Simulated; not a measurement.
# Geometry relaxation, with input and output: C3H9Al

System: C3H9Al.
Method: RKS PBE0-D4/def2-TZVP.

Figures and captions count atoms from 1; the log counts them from 0 in places.

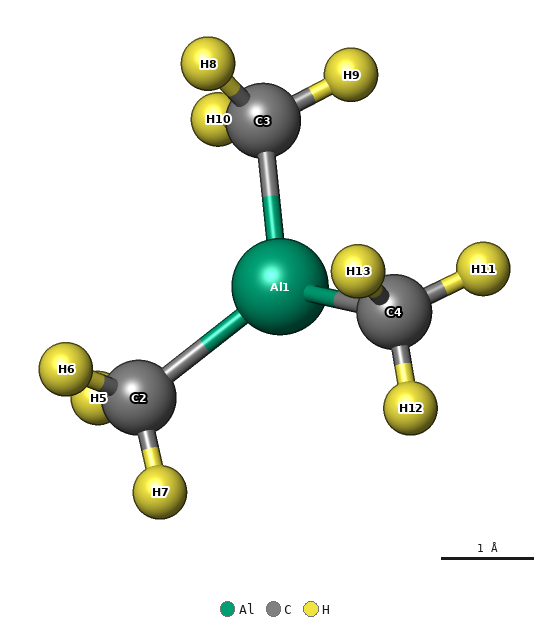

**Figure 1.** The structure as given in the input (ball-and-stick view, seen at a tilt; atoms are numbered from 1 in the order of the input). Sticks mark near contacts.

## Results in brief

```csv
quantity,value
outcome,converged
total energy,−9849.7260 eV
mean-field energy,−9849.5543 eV
dispersion energy,−0.1717 eV
SCF solution under orbital rotations,stable
largest force (length of the vector) at the end,0.002 eV/Å
dipole moment,0.01 D
hardware,"8 threads of Arm Neoverse V1, 23 GiB of memory available, shared host"
wall time,8 s (CPU time 54 s)
peak memory,0.73 GiB
```

## Input
```yaml
crystal:
  periodic: [false, false, false]
  atoms:
    - {symbol: Al, position_ang: [-0.035380, -0.156712, -0.093092]}
    - {symbol: C, position_ang: [1.540127, -0.823385, 0.902250]}
    - {symbol: C, position_ang: [-0.081945, -0.434908, -2.039268]}
    - {symbol: C, position_ang: [-1.760900, -0.057446, 0.871127]}
    - {symbol: H, position_ang: [2.491629, -0.547789, 0.431063]}
    - {symbol: H, position_ang: [1.535247, -1.918699, 0.942520]}
    - {symbol: H, position_ang: [1.575295, -0.483028, 1.944090]}
    - {symbol: H, position_ang: [-0.319618, -1.476688, -2.283374]}
    - {symbol: H, position_ang: [-0.840712, 0.182571, -2.531506]}
    - {symbol: H, position_ang: [0.878987, -0.213478, -2.515604]}
    - {symbol: H, position_ang: [-2.485457, 0.606950, 0.384456]}
    - {symbol: H, position_ang: [-1.661194, 0.267718, 1.913579]}
    - {symbol: H, position_ang: [-2.239217, -1.042915, 0.906613]}
basis:
  gaussian: {orbitals: def2-TZVP}
hamiltonian: {xc: pbe0, dispersion: d4}
relax: {f_tol: 0.005, max_steps: 200}
```

Launched with:
```bash
dft run in.yaml --threads 8 --pin off --events-out ev --progress --plain --max-ram 19148MiB
```

## What the program printed
```
Functional definition: PBE0
  name "PBE0"
  cite "Adamo & Barone, J. Chem. Phys. 110, 6158 (1999) doi:10.1063/1.478522"
  cite "Perdew, Burke & Ernzerhof, Phys. Rev. Lett. 77, 3865 (1996) doi:10.1103/PhysRevLett.77.3865"
  parent pbe
  parameter a = 0.25
  parameter kappa = 0.804
  parameter beta = 0.06672455060314922
  exchange = (1 - a)*pbe_x(kappa = kappa, mu = beta*pi^2/3) + a*exact_x
  correlation = pbe_c(beta = beta)
1215 factors; their error is unknown
mean field evaluation 1: about -9833.5949 eV, gradient 8.4e1 eV
mean field evaluation 2: about -9828.8337 eV, gradient 8.8e1 eV
mean field evaluation 4: about -9849.4081 eV, gradient 1.6e0 eV
mean field evaluation 8: about -9849.4184 eV, gradient 5.6e-2 eV
mean field evaluation 16: about -9849.4188 eV, gradient 9.9e-6 eV
mean field -9849.41884595 eV, -361.9594664129 hartree, gradient 9.9e-6 eV, S^2 0.000000; 0 other end points of the search recorded, 0 dependent functions left out
the calculation of the forces begins
reference -9849.41888145 eV, -361.9594677173 hartree; 20, 20 occupied and 164, 164 virtual orbitals, 1215 factors
relax step   1: F+E_penalty+E_count = -9849.59083953 eV  Δ(F+E_penalty+E_count) = +0.000e0 eV  max|allowed force component| = 1.361e0 eV/Å  Δτ_max = 0.0000 Å  (26 SCF iters, accepted)
these checks for a lower state are left out or cut short: starts, cluster_reference, orbital_swaps, neighbouring_geometries, increment
1215 factors; their error is unknown
mean field -9849.53109932 eV, -361.9635916479 hartree, gradient 7.3e-6 eV, S^2 0.000000; 0 other end points of the search recorded, 0 dependent functions left out
the calculation of the forces begins
reference -9849.53113446 eV, -361.9635929396 hartree; 20, 20 occupied and 164, 164 virtual orbitals, 1215 factors
relax step   2: F+E_penalty+E_count = -9849.70194045 eV  Δ(F+E_penalty+E_count) = -1.111e-1 eV  max|allowed force component| = 2.023e-1 eV/Å  Δτ_max = 0.1942 Å  (27 SCF iters, accepted)
these checks for a lower state are left out or cut short: starts, cluster_reference, orbital_swaps, neighbouring_geometries, increment
1215 factors; their error is unknown
mean field -9849.54744230 eV, -361.9641922416 hartree, gradient 5.7e-6 eV, S^2 0.000000; 0 other end points of the search recorded, 0 dependent functions left out
the calculation of the forces begins
reference -9849.54747738 eV, -361.9641935306 hartree; 20, 20 occupied and 164, 164 virtual orbitals, 1215 factors
relax step   3: F+E_penalty+E_count = -9849.71891850 eV  Δ(F+E_penalty+E_count) = -1.698e-2 eV  max|allowed force component| = 7.917e-2 eV/Å  Δτ_max = 0.0301 Å  (28 SCF iters, accepted)
these checks for a lower state are left out or cut short: starts, cluster_reference, orbital_swaps, neighbouring_geometries, increment
1215 factors; their error is unknown
mean field evaluation 32: about -9849.5166 eV, gradient 3.8e0 eV
mean field -9849.55402354 eV, -361.9644340975 hartree, gradient 6.8e-6 eV, S^2 0.000000; 0 other end points of the search recorded, 0 dependent functions left out
the calculation of the forces begins
reference -9849.55405860 eV, -361.9644353862 hartree; 20, 20 occupied and 164, 164 virtual orbitals, 1215 factors
relax step   4: F+E_penalty+E_count = -9849.72567329 eV  Δ(F+E_penalty+E_count) = -6.755e-3 eV  max|allowed force component| = 3.877e-2 eV/Å  Δτ_max = 0.0589 Å  (27 SCF iters, accepted)
these checks for a lower state are left out or cut short: starts, cluster_reference, orbital_swaps, neighbouring_geometries, increment
1215 factors; their error is unknown
mean field -9849.55426084 eV, -361.9644428183 hartree, gradient 5.8e-6 eV, S^2 0.000000; 0 other end points of the search recorded, 0 dependent functions left out
the calculation of the forces begins
reference -9849.55429590 eV, -361.9644441066 hartree; 20, 20 occupied and 164, 164 virtual orbitals, 1215 factors
relax step   5: F+E_penalty+E_count = -9849.72594636 eV  Δ(F+E_penalty+E_count) = -2.731e-4 eV  max|allowed force component| = 1.908e-3 eV/Å  Δτ_max = 0.0073 Å  (29 SCF iters, accepted)
```

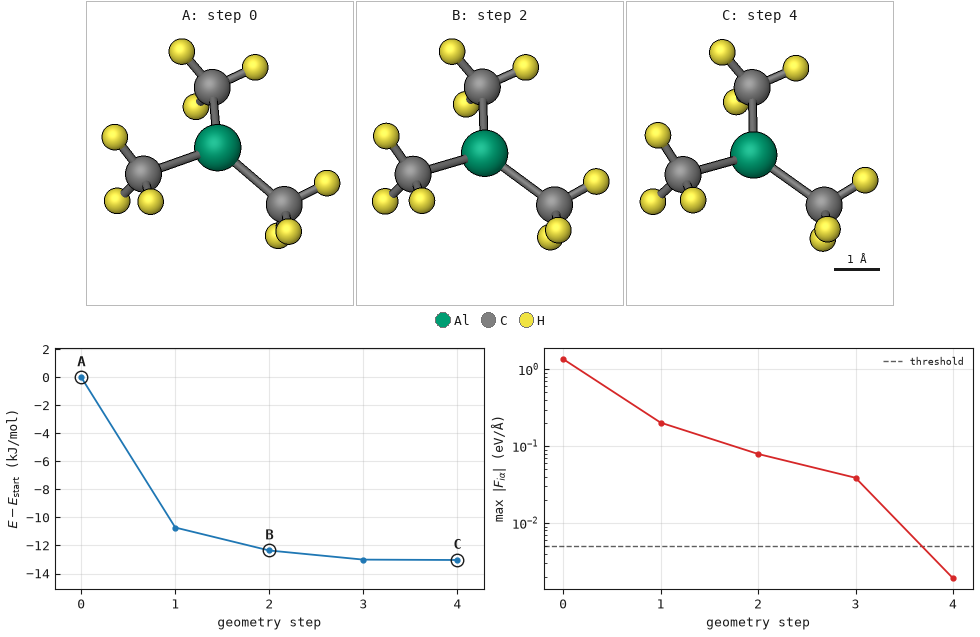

**Figure 2.** Frames of the relaxation (ball-and-stick view, seen at an oblique angle) above the curves, on which the letters mark them (the first geometry is step 0 here and step 1 in the log).

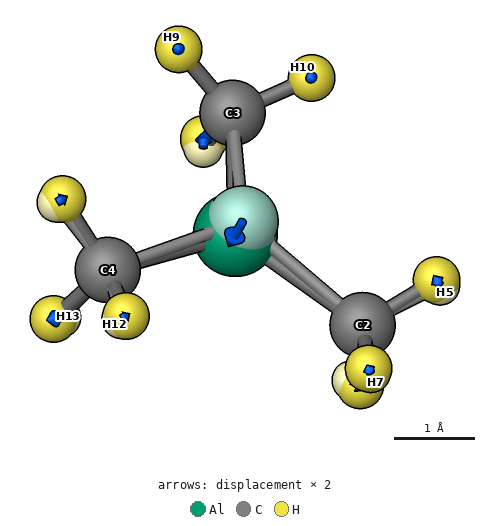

**Figure 3.** Start (faint) and end (solid) with the displacements as blue arrows, magnified 2 times (ball-and-stick view, seen at an oblique angle). The two geometries are laid on each other by the best rigid fit. The energy falls by 13.0 kJ/mol in 4 geometry steps. Largest force component: 1.4 eV/Å at the start, 0.0019 eV/Å at the end. Al1 moves most after the best rigid fit: 0.27 Å. By element the largest moves are Al 0.27 Å, H 0.13 Å, C 0.02 Å. Among the contacts that change: Al1–C2 1.979 → 1.958 Å, Al1–C3 1.967 → 1.959 Å. (Atoms are counted from 1 in the order of the input.)

```
1215 factors; their error is unknown
mean field -9849.55426084 eV, -361.9644428183 hartree, gradient 2.0e-5 eV, S^2 0.000000; 1 other end points of the search recorded, 0 dependent functions left out
the calculation of the forces begins
reference -9849.55429590 eV, -361.9644441066 hartree; 20, 20 occupied and 164, 164 virtual orbitals, 1215 factors
Total energy: -9849.72598142 eV, -361.9707534330 hartree
Atom 0 at    -0.095794    -0.416312    -0.084267 Å, force    -0.000217    -0.001140    -0.000818 eV/Å
Atom 1 at     1.540167    -0.840416     0.905243 Å, force     0.001602     0.000684     0.001549 eV/Å
Atom 2 at    -0.083380    -0.441976    -2.042654 Å, force     0.000149     0.000690    -0.000413 eV/Å
Atom 3 at    -1.768649    -0.072829     0.874334 Å, force    -0.001204     0.001328     0.001555 eV/Å
Atom 4 at     2.442022    -0.491890     0.393558 Å, force     0.000259     0.000299    -0.001316 eV/Å
Atom 5 at     1.642919    -1.928203     1.006008 Å, force     0.001199    -0.001233     0.000210 eV/Å
Atom 6 at     1.542800    -0.430311     1.918850 Å, force    -0.000356     0.000215     0.000797 eV/Å
Atom 7 at    -0.312737    -1.452744    -2.402853 Å, force    -0.000220    -0.001097    -0.001908 eV/Å
Atom 8 at    -0.835555     0.221321    -2.478969 Å, force    -0.000921     0.000426     0.000304 eV/Å
Atom 9 at     0.890845    -0.176335    -2.462704 Å, force     0.001015    -0.000014     0.000352 eV/Å
Atom 10 at    -2.415583     0.635286     0.348323 Å, force    -0.000074     0.000388    -0.001314 eV/Å
Atom 11 at    -1.608465     0.300404     1.889533 Å, force     0.000398     0.000029     0.000817 eV/Å
Atom 12 at    -2.341728    -1.003804     0.968453 Å, force    -0.001631    -0.000573     0.000184 eV/Å
Dipole moment:     0.000378     0.001623     0.000050 e Å
```

## Trajectory as extended XYZ (Å, eV, eV/Å), 5 frames, from step=1 to step=5
```
13
Properties=species:S:1:pos:R:3:forces:R:3 step=1 energy=-9849.59084
Al   -0.0354   -0.1567   -0.0931   -0.3181  -1.3605   0.2047
C     1.5401   -0.8234    0.9022    0.1554   0.5099   0.0210
C    -0.0819   -0.4349   -2.0393    0.1265   0.5401  -0.0801
C    -1.7609   -0.0574    0.8711    0.0855   0.5276   0.0203
H     2.4916   -0.5478    0.4311   -0.0497  -0.0007   0.0551
H     1.5352   -1.9187    0.9425   -0.1871  -0.0223  -0.1167
H     1.5753   -0.4830    1.9441    0.0016   0.0112  -0.0886
H    -0.3196   -1.4767   -2.2834   -0.0069  -0.0244   0.1823
H    -0.8407    0.1826   -2.5315    0.0126  -0.0365  -0.0260
H     0.8790   -0.2135   -2.5156   -0.0269  -0.0281  -0.0278
H    -2.4855    0.6069    0.3845    0.0432  -0.0217   0.0549
H    -1.6612    0.2677    1.9136    0.0050   0.0104  -0.0865
H    -2.2392   -1.0429    0.9066    0.1588  -0.1050  -0.1126
13
Properties=species:S:1:pos:R:3:forces:R:3 step=2 energy=-9849.70194
Al   -0.0794   -0.3457   -0.0865    0.0471   0.2023   0.0543
C     1.5575   -0.8208    0.9119   -0.1463   0.1004  -0.0933
C    -0.0792   -0.4243   -2.0564    0.0178   0.0846   0.1733
C    -1.7756   -0.0475    0.8807    0.1771   0.0255  -0.0906
H     2.4951   -0.5251    0.4280   -0.1215  -0.0133  -0.0260
H     1.5641   -1.9163    0.9595    0.0891  -0.0836   0.0610
H     1.5812   -0.4587    1.9451   -0.0641  -0.0211  -0.0762
H    -0.3158   -1.4620   -2.3180   -0.0136  -0.0640  -0.1219
H    -0.8386    0.2035   -2.5336    0.0060  -0.0446   0.0793
H     0.8866   -0.1939   -2.5177   -0.0264  -0.0371   0.0795
H    -2.4785    0.6289    0.3815    0.1035  -0.0655  -0.0240
H    -1.6559    0.2921    1.9148    0.0497  -0.0474  -0.0747
H    -2.2647   -1.0281    0.9234   -0.1184  -0.0361   0.0593
13
Properties=species:S:1:pos:R:3:forces:R:3 step=3 energy=-9849.71892
Al   -0.0818   -0.3560   -0.0856    0.0020   0.0083   0.0258
C     1.5473   -0.8273    0.9077   -0.0710   0.0190  -0.0456
C    -0.0805   -0.4299   -2.0479    0.0048   0.0244   0.0792
C    -1.7693   -0.0579    0.8767    0.0728  -0.0145  -0.0444
H     2.4716   -0.5140    0.4128   -0.0419  -0.0087  -0.0092
H     1.5856   -1.9233    0.9749    0.0418   0.0173   0.0253
H     1.5628   -0.4474    1.9333   -0.0209  -0.0107  -0.0256
H    -0.3154   -1.4612   -2.3429    0.0031   0.0116  -0.0460
H    -0.8379    0.2096   -2.5104   -0.0003  -0.0187   0.0246
H     0.8883   -0.1882   -2.4944   -0.0084  -0.0168   0.0248
H    -2.4522    0.6285    0.3669    0.0338  -0.0262  -0.0085
H    -1.6343    0.2941    1.9034    0.0146  -0.0189  -0.0250
H    -2.2874   -1.0248    0.9384   -0.0306   0.0340   0.0247
13
Properties=species:S:1:pos:R:3:forces:R:3 step=4 energy=-9849.72567
Al   -0.0941   -0.4092   -0.0845    0.0011   0.0044  -0.0008
C     1.5400   -0.8388    0.9052    0.0317  -0.0067   0.0193
C    -0.0829   -0.4399   -2.0427    0.0009   0.0024  -0.0388
C    -1.7678   -0.0715    0.8743   -0.0318   0.0079   0.0187
H     2.4465   -0.4959    0.3973   -0.0159  -0.0013  -0.0091
H     1.6364   -1.9279    1.0042   -0.0019   0.0080  -0.0022
H     1.5469   -0.4321    1.9206   -0.0146  -0.0012  -0.0095
H    -0.3129   -1.4530   -2.3973    0.0012   0.0054   0.0045
H    -0.8351    0.2200   -2.4852    0.0012  -0.0054   0.0190
H     0.8900   -0.1774   -2.4690   -0.0038  -0.0042   0.0190
H    -2.4215    0.6336    0.3519    0.0138  -0.0081  -0.0088
H    -1.6129    0.3007    1.8911    0.0127  -0.0075  -0.0091
H    -2.3356   -1.0064    0.9668    0.0053   0.0064  -0.0021
13
Properties=species:S:1:pos:R:3:forces:R:3 step=5 energy=-9849.72595
Al   -0.0958   -0.4163   -0.0843   -0.0002  -0.0011  -0.0008
C     1.5402   -0.8404    0.9052    0.0016   0.0007   0.0015
C    -0.0834   -0.4420   -2.0427    0.0001   0.0007  -0.0004
C    -1.7686   -0.0728    0.8743   -0.0012   0.0013   0.0016
H     2.4420   -0.4919    0.3936    0.0003   0.0003  -0.0013
H     1.6429   -1.9282    1.0060    0.0012  -0.0012   0.0002
H     1.5428   -0.4303    1.9188   -0.0004   0.0002   0.0008
H    -0.3127   -1.4527   -2.4029   -0.0002  -0.0011  -0.0019
H    -0.8356    0.2213   -2.4790   -0.0009   0.0004   0.0003
H     0.8908   -0.1763   -2.4627    0.0010   0.0000   0.0004
H    -2.4156    0.6353    0.3483   -0.0001   0.0004  -0.0013
H    -1.6085    0.3004    1.8895    0.0004   0.0000   0.0008
H    -2.3417   -1.0038    0.9685   -0.0016  -0.0006   0.0002
```

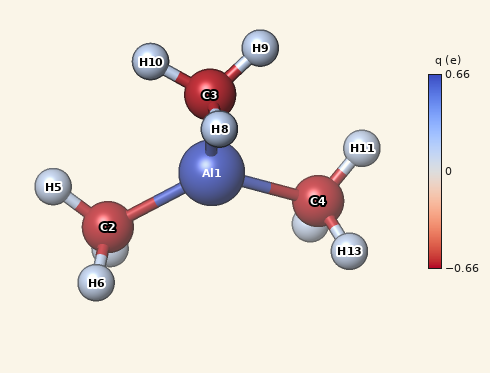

**Figure 4.** Mulliken charges, as the colour of each atom (ball-and-stick view, seen at a tilt; atoms are numbered from 1 in the order of the input). By element: Al +0.63, C −0.62 and H +0.13 to +0.14 e.
